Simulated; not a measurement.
## Geometry relaxation of WS2 (part 1 of 2)

System: WS2 (R3m, 3 atoms in the cell).
Method: DFT PBE+D3(BJ), scalar-relativistic, plane waves, PAW, no spin polarisation.

The structure derives from an entry of the Crystallography Open Database. It belongs to a series of runs on one base structure; here: relaxed at 22 GPa.

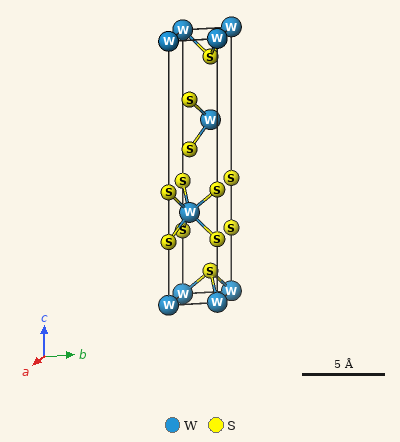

**Figure 1.** The structure as given in the input (ball-and-stick view of the cell 3 times as large as that of the calculation, set on its symmetry axes, seen slightly off an axis). Near neighbours in the crystal (not all of them lie inside the picture): W has 6 S at 2.38 Å; S has 3 W at 2.38 Å.

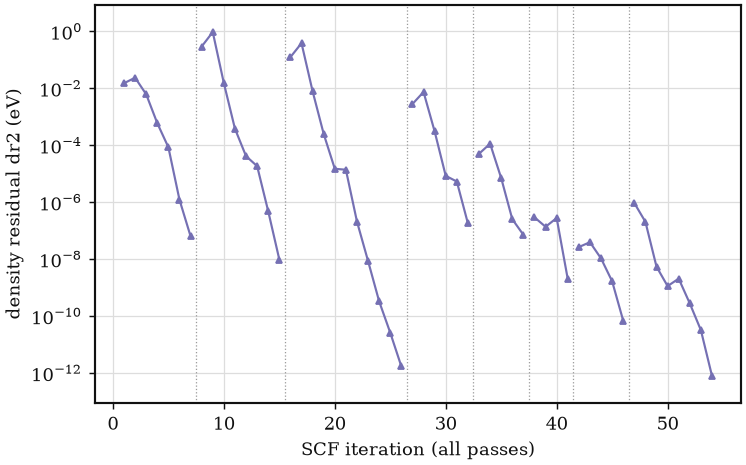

**Figure 2.** Convergence of the self-consistent field: density residual dr2 against the SCF iteration. The dotted lines part the SCF passes of the relaxation: geometry steps, rejected trials and re-solves on a re-selected basis. The 8 passes take 4 to 11 iterations each, 54 in all.

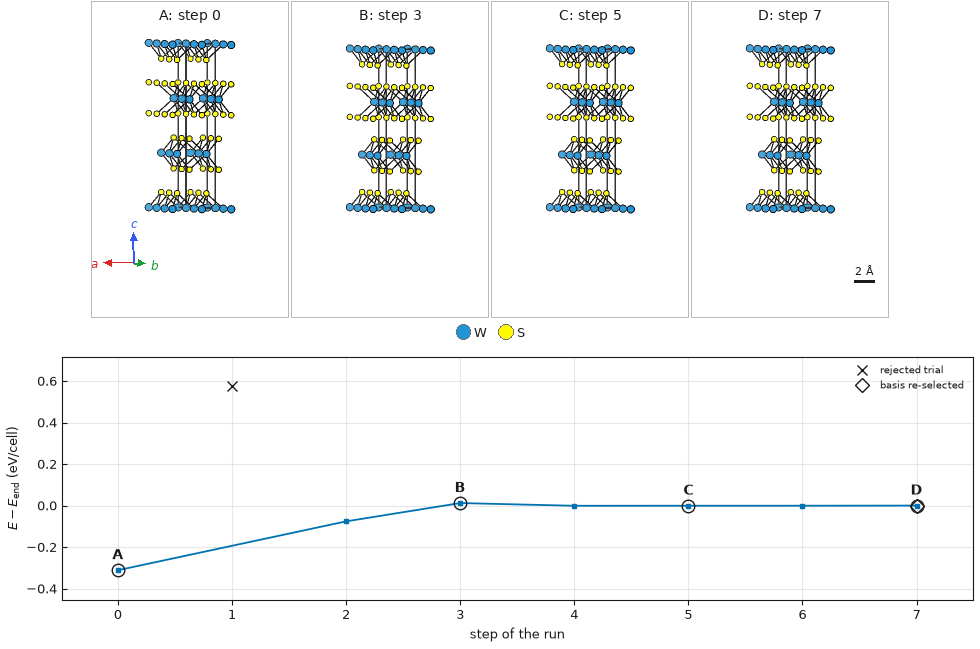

**Figure 3.** Frames of the relaxation (ball-and-stick view of the cell 3 times as large as that of the calculation, set on its symmetry axes, repeated 2 × 3 × 1, seen at an oblique angle) above the curves, on which the letters mark them (the first geometry is step 0 here and step 1 in the log).

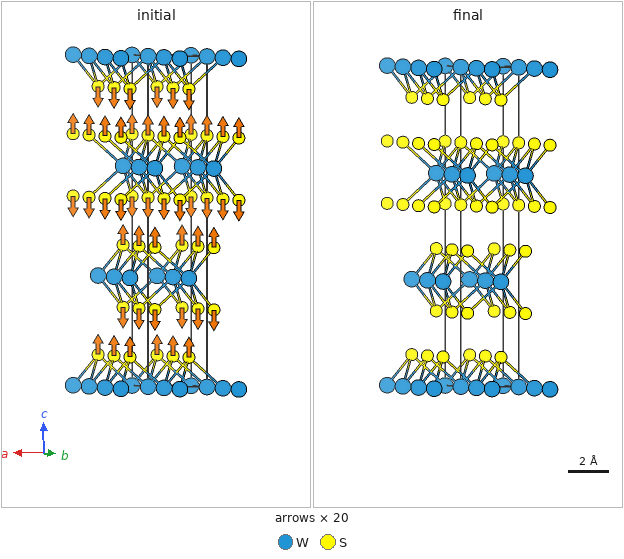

**Figure 4.** Before (left) and after (right) the relaxation, at one scale (ball-and-stick view of the cell 3 times as large as that of the calculation, set on its symmetry axes, repeated 2 × 3 × 1, seen at an oblique angle). The orange arrows give the displacements (without the part carried along by the change of the cell), magnified 20 times. The largest move relative to the cell is that of S3, 0.055 Å. By element the largest moves are S 0.055 Å, W 0.001 Å. The drawn cell changes as follows: a = b 3.087 → 3.031 Å (−1.8 %), c 16.729 → 16.176 Å (−3.3 %); the volume changes by −6.7 %. Among the contacts that change: W1–S2 2.377 → 2.353 Å, W1–S3 2.380 → 2.359 Å. The space group stays R3m (No. 160). The energy rises by 0.311 eV per cell of the calculation in 6 geometry steps. With the target pressure of 22 GPa, the enthalpy E + pV changes by −0.114 eV per cell of the calculation. The largest force component goes from 0.00025 to 0.00025 eV/Å. Pressure: 11.00 GPa at the start and 22.00 GPa at the end. The line search rejected the trial step at point 1 (counted from 0) and went back. A last SCF at the same geometry on a re-selected plane-wave basis shifts the energy by +0.7 meV per cell of the calculation. (Atoms are counted from 1 in the order of the input.)

The input that produced these results follows, with the program's output.

Input
```yaml
crystal:
  lattice:
    - [1.5432907994, 0.8910193585, 5.5763044605]
    - [-1.5432907994, 0.8910193585, 5.5763044605]
    - [0.0, -1.7820387169, 5.5763044605]
  atoms:
    - { symbol: W, position: [-0.0005749678, -0.0005749678, -0.0005749678] }
    - { symbol: S, position: [0.7600845561, 0.7600845561, 0.7600845561] }
    - { symbol: S, position: [0.5717904117, 0.5717904117, 0.5717904117] }
basis:
  ecutwfc: 420
kpoints:
  mp_grid: { grid: [12, 12, 12] }
hamiltonian:
  xc: pbe
  dispersion: d3bj
scf:
  occupations: { method: fixed }
output:
  forces: true
  stress: true
  eigenvalues: true
relax:
  adjacent_minimum: "off"
  f_tol: 0.001
  max_steps: 60
  cell: { stress_tol: 0.02, p_target: 22.0 }
```

Launched with:
```bash
dft run input.yaml --threads 1 --pin off --max-ram 3072MiB --backend cpu --events-out ev --progress --plain --runs-dir out
```

Log
```
basis.fft_grid_basis auto: the FFT boxes are laid along the combinations [[1, 0, -1], [0, 1, -1], [0, 0, 1]] of the cell's own vectors, 3.087, 3.087 and 5.854 Å long. The dense box has 24×24×40 points. Along the cell's own vectors, as sized, it would have 40×40×40, 2.78 times as many. Of the 6 symmetry operations that the crystal satisfies within crystal.symmetry.tolerance (time reversal apart; of a slab, those that keep its plane) the dense box along the cell's own vectors carries 6, and the one as laid loses 4 of those. basis.fft_grid_basis: typed keeps the cell's own vectors: state it where this run's energies or levels are differenced outside the engine with another run's, or held beside a run that keeps those vectors.
Engine: dft, aarch64-unknown-linux-gnu
Pseudopotentials: kind: paw
Pseudopotential: W, paw, valence charge 14, recommended cutoff 420 eV (normal), W.paw
Pseudopotential: S, paw, valence charge 6, recommended cutoff 420 eV (normal), S.paw
Functional definition: PBE
  parameter kappa = 0.804
  parameter beta = 0.06672455060314922
  exchange = pbe_x(kappa = kappa, mu = beta*pi^2/3)
  correlation = pbe_c(beta = beta)
Crystal: 3 atoms, lattice volume = 46.008 Å³
Basis set: ecut = 420 eV, 877 PW (Γ), FFT grids on a1−a3, a2−a3, a3, exchange–correlation on 48×48×80 points (8 copies of the dense FFT grid, shifted against one another)
Bands: 17, of which v1, the nominal top of the filled ones, is band 13 counted from 1 (12 counted from 0)
Symmetry: 6 space group operations
Space group: R3m (ITA 160), of the structure as read, at distance tolerance 3.6e-5 Å
k-points: 189 of 1728 (time reversal used)
Non-local potential: W, projectors of the file, l = 0: 3, l = 1: 2, l = 2: 2, l = 3: 1
Non-local potential: S, projectors of the file, l = 0: 2, l = 1: 2, l = 2: 2
PAW form: soft (Blöchl's): semilocal exchange-correlation on the pseudo side does not see the compensation charge
PAW one-centre angular grid: W, 590 points (default); XC on 64 Gauss nodes
PAW one-centre angular grid: S, 110 points (default); XC on 64 Gauss nodes
Initial density: superposition of atomic densities (neutral atoms: chi_scale 0, normalization atom), corrected by the library's trained network
Initial wavefunctions: pseudopotential atomic-orbital guess
Functional: x = pbe(κ = 0.804, μ = 0.2195149727645171), c = pbe(β = 0.06672455060314922)
SCF iter   1: F=—  HF=-12192.483800 eV  |F-HF|=—  |Δ(HF+E_count)|=         —  Δρ=5.99e-3  dr2=1.49e-2  ethr=1.77e-3  ⟨swp⟩=5.0  Hψ=15887  notcnv=0  defer=362
preconditioner: auto → none  [insulator: Δε(μ)=0.459 eV  Ē_g=9.241 eV  n_scr=16 (ndim 8)  ℏωp=23.2 eV  f_vac=0.000  ε∞_Penn≈7.3]
SCF iter   2: F=—  HF=-12192.487336 eV  |F-HF|=—  |Δ(HF+E_count)|=   3.54e-3  Δρ=4.49e-3  dr2=2.33e-2  ethr=5.75e-5  ⟨swp⟩=2.5  Hψ=6074  notcnv=0  defer=377
SCF iter   3: F=—  HF=-12192.485331 eV  |F-HF|=—  |Δ(HF+E_count)|=   2.00e-3  Δρ=2.84e-3  dr2=6.07e-3  ethr=5.75e-5  ⟨swp⟩=2.4  Hψ=5013  notcnv=0  defer=377
SCF iter   4: F=—  HF=-12192.485289 eV  |F-HF|=—  |Δ(HF+E_count)|=   4.22e-5  Δρ=1.21e-3  dr2=5.87e-4  ethr=2.33e-5  ⟨swp⟩=2.1  Hψ=3775  notcnv=0  defer=377
SCF iter   5: F=—  HF=-12192.485547 eV  |F-HF|=—  |Δ(HF+E_count)|=   2.58e-4  Δρ=3.21e-4  dr2=8.36e-5  ethr=2.26e-6  ⟨swp⟩=2.0  Hψ=4620  notcnv=0  defer=378
SCF iter   6: F=—  HF=-12192.485516 eV  |F-HF|=—  |Δ(HF+E_count)|=   3.11e-5  Δρ=8.26e-5  dr2=1.20e-6  ethr=3.21e-7  ⟨swp⟩=2.0  Hψ=4393  notcnv=0
SCF iter   7: F=-12192.485518 eV  HF=-12192.485518 eV  |F-HF|=4.79e-8  |Δ(HF+E_count)|=   1.63e-6  Δρ=1.69e-5  dr2=6.26e-8  ethr=3.85e-10  ⟨swp⟩=6.1  Hψ=18824  notcnv=0
SCF 1 converged in 7 iterations: F = -12192.485518 eV  dr2 = 6.26e-8
  greatest PAW one-centre occupation: 1.000 electrons in one spin orbital (limit 2), on the W atom at site 0 (counted from 0), in its partial waves of l = 0
relax step   1: F+E_penalty+E_count = -12192.48551798 eV  Δ(F+E_penalty+E_count) = +0.000e0 eV  max|allowed force component| = 2.525e-4 eV/Å  Δτ_max = 0.0000 Å  P = +10.997 GPa  Ω = 46.008 Å³  (7 SCF iters, dr2 threshold 1.00e-7 eV, accepted)
Crystal: 3 atoms, lattice volume = 39.887 Å³
Basis set: ecut = 420 eV, 785 PW (Γ), FFT grids on a1−a3, a2−a3, a3, exchange–correlation on 48×48×80 points (8 copies of the dense FFT grid, shifted against one another)
Initial density: handed on by an earlier stage of this run
Initial wavefunctions: those handed on with the density
iter 1 solved again at ethr=1.11e-3 eV; its pass at ethr=3.10e-3 eV (dr2=2.89e-1 eV) is discarded
SCF iter   1: F=—  HF=-12191.647942 eV  |F-HF|=—  |Δ(HF+E_count)|=         —  Δρ=1.45e-2  dr2=2.90e-1  ethr=1.11e-3  ⟨swp⟩=1.0  Hψ=18129  notcnv=0  defer=41
preconditioner: auto → none  [insulator: Δε(μ)=0.014 eV  Ē_g=9.808 eV  n_scr=10 (ndim 8)  ℏωp=24.9 eV  f_vac=0.000  ε∞_Penn≈7.5]
SCF iter   2: F=—  HF=-12191.750158 eV  |F-HF|=—  |Δ(HF+E_count)|=   1.02e-1  Δρ=2.52e-2  dr2=9.36e-1  ethr=1.11e-3  ⟨swp⟩=3.0  Hψ=5399  notcnv=0  defer=373  recentre
SCF iter   3: F=—  HF=-12191.599620 eV  |F-HF|=—  |Δ(HF+E_count)|=   1.51e-1  Δρ=5.88e-3  dr2=1.50e-2  ethr=1.11e-3  ⟨swp⟩=2.7  Hψ=5660  notcnv=0  defer=375
SCF iter   4: F=—  HF=-12191.598108 eV  |F-HF|=—  |Δ(HF+E_count)|=   1.51e-3  Δρ=1.48e-3  dr2=3.76e-4  ethr=5.77e-5  ⟨swp⟩=2.1  Hψ=4692  notcnv=0  defer=378
SCF iter   5: F=—  HF=-12191.598224 eV  |F-HF|=—  |Δ(HF+E_count)|=   1.16e-4  Δρ=2.15e-4  dr2=4.09e-5  ethr=1.45e-6  ⟨swp⟩=2.1  Hψ=5012  notcnv=0  defer=378
SCF iter   6: F=—  HF=-12191.598233 eV  |F-HF|=—  |Δ(HF+E_count)|=   8.78e-6  Δρ=1.31e-4  dr2=1.82e-5  ethr=1.57e-7  ⟨swp⟩=2.0  Hψ=4659  notcnv=0  defer=64
SCF iter   7: F=—  HF=-12191.598230 eV  |F-HF|=—  |Δ(HF+E_count)|=   3.61e-6  Δρ=4.92e-5  dr2=4.72e-7  ethr=7.00e-8  ⟨swp⟩=2.0  Hψ=4212  notcnv=0  defer=58
SCF iter   8: F=-12191.598230 eV  HF=-12191.598230 eV  |F-HF|=7.68e-9  |Δ(HF+E_count)|=   1.70e-7  Δρ=7.09e-6  dr2=9.54e-9  ethr=1.15e-9  ⟨swp⟩=7.5  Hψ=17480  notcnv=0
SCF 2 converged in 8 iterations: F = -12191.598230 eV  dr2 = 9.54e-9
  greatest PAW one-centre occupation: 0.999 electrons in one spin orbital (limit 2), on the W atom at site 0 (counted from 0), in its partial waves of l = 0
relax step   2: F+E_penalty+E_count = -12191.59822985 eV  Δ(F+E_penalty+E_count) = +8.873e-1 eV  max|allowed force component| = 6.657e-1 eV/Å  Δτ_max = 0.1217 Å  P = +35.378 GPa  Ω = 39.887 Å³  energy of the carried Pulay correction = +1.451e-3 eV  (8 SCF iters, dr2 threshold 3.00e-7 eV, rejected (line search))
Crystal: 3 atoms, lattice volume = 43.500 Å³
Basis set: ecut = 420 eV, 829 PW (Γ), FFT grids on a1−a3, a2−a3, a3, exchange–correlation on 48×48×80 points (8 copies of the dense FFT grid, shifted against one another)
iter 1 solved again at ethr=4.73e-4 eV; its pass at ethr=3.10e-3 eV (dr2=1.23e-1 eV) is discarded
SCF iter   1: F=—  HF=-12192.270218 eV  |F-HF|=—  |Δ(HF+E_count)|=         —  Δρ=9.08e-3  dr2=1.23e-1  ethr=4.73e-4  ⟨swp⟩=1.0  Hψ=19968  notcnv=0  defer=112
preconditioner: auto → none  [insulator: Δε(μ)=0.274 eV  Ē_g=9.531 eV  n_scr=10 (ndim 8)  ℏωp=23.9 eV  f_vac=0.000  ε∞_Penn≈7.3]
SCF iter   2: F=—  HF=-12192.310423 eV  |F-HF|=—  |Δ(HF+E_count)|=   4.02e-2  Δρ=1.57e-2  dr2=3.80e-1  ethr=4.73e-4  ⟨swp⟩=3.0  Hψ=5273  notcnv=0  defer=378  recentre
SCF iter   3: F=—  HF=-12192.250471 eV  |F-HF|=—  |Δ(HF+E_count)|=   6.00e-2  Δρ=3.76e-3  dr2=7.79e-3  ethr=4.73e-4  ⟨swp⟩=2.5  Hψ=5484  notcnv=0  defer=375
SCF iter   4: F=—  HF=-12192.250067 eV  |F-HF|=—  |Δ(HF+E_count)|=   4.04e-4  Δρ=1.10e-3  dr2=2.46e-4  ethr=3.00e-5  ⟨swp⟩=2.1  Hψ=4837  notcnv=0  defer=378
SCF iter   5: F=—  HF=-12192.250207 eV  |F-HF|=—  |Δ(HF+E_count)|=   1.40e-4  Δρ=1.59e-4  dr2=1.47e-5  ethr=9.46e-7  ⟨swp⟩=2.1  Hψ=4934  notcnv=0  defer=359
SCF iter   6: F=—  HF=-12192.250170 eV  |F-HF|=—  |Δ(HF+E_count)|=   3.69e-5  Δρ=1.01e-4  dr2=1.36e-5  ethr=5.67e-8  ⟨swp⟩=2.0  Hψ=4807  notcnv=0  defer=3
SCF iter   7: F=—  HF=-12192.250168 eV  |F-HF|=—  |Δ(HF+E_count)|=   2.13e-6  Δρ=2.27e-5  dr2=2.05e-7  ethr=5.22e-8  ⟨swp⟩=2.0  Hψ=4319  notcnv=0
SCF iter   8: F=—  HF=-12192.250170 eV  |F-HF|=—  |Δ(HF+E_count)|=   1.38e-6  Δρ=6.28e-6  dr2=8.42e-9  ethr=7.88e-10  ⟨swp⟩=2.0  Hψ=4894  notcnv=0
SCF iter   9: F=—  HF=-12192.250170 eV  |F-HF|=—  |Δ(HF+E_count)|=   5.13e-9  Δρ=1.16e-6  dr2=3.22e-10  ethr=3.24e-11  ⟨swp⟩=2.2  Hψ=5093  notcnv=0
SCF iter  10: F=—  HF=-12192.250170 eV  |F-HF|=—  |Δ(HF+E_count)|=  4.13e-10  Δρ=2.86e-7  dr2=2.55e-11  ethr=1.24e-12  ⟨swp⟩=2.0  Hψ=5195  notcnv=0
SCF iter  11: F=-12192.250170 eV  HF=-12192.250170 eV  |F-HF|=9.09e-12  |Δ(HF+E_count)|=  1.09e-11  Δρ=9.71e-8  dr2=1.67e-12  ethr=1.00e-12  ⟨swp⟩=7.0  Hψ=18071  notcnv=0
SCF 3 converged in 11 iterations: F = -12192.250170 eV  dr2 = 1.67e-12
relax step   3: F+E_penalty+E_count = -12192.25016969 eV  Δ(F+E_penalty+E_count) = +2.353e-1 eV  max|allowed force component| = 6.734e-2 eV/Å  Δτ_max = 0.0458 Å  P = +19.419 GPa  Ω = 43.500 Å³  energy of the carried Pulay correction = +5.701e-4 eV  (11 SCF iters, accepted)
Crystal: 3 atoms, lattice volume = 42.820 Å³
Basis set: ecut = 420 eV, 827 PW (Γ), FFT grids on a1−a3, a2−a3, a3, exchange–correlation on 48×48×80 points (8 copies of the dense FFT grid, shifted against one another)
iter 1 solved again at ethr=9.91e-6 eV; its pass at ethr=3.10e-3 eV (dr2=2.58e-3 eV) is discarded
```

Time and hardware: the PBE+D3(BJ) cell relaxation behind this (3 atoms in its input) took 2.4 min of wall time on one thread of Arm Neoverse V1, with a peak memory of 0.45 GiB. The host was shared with other jobs. The program was a development build.
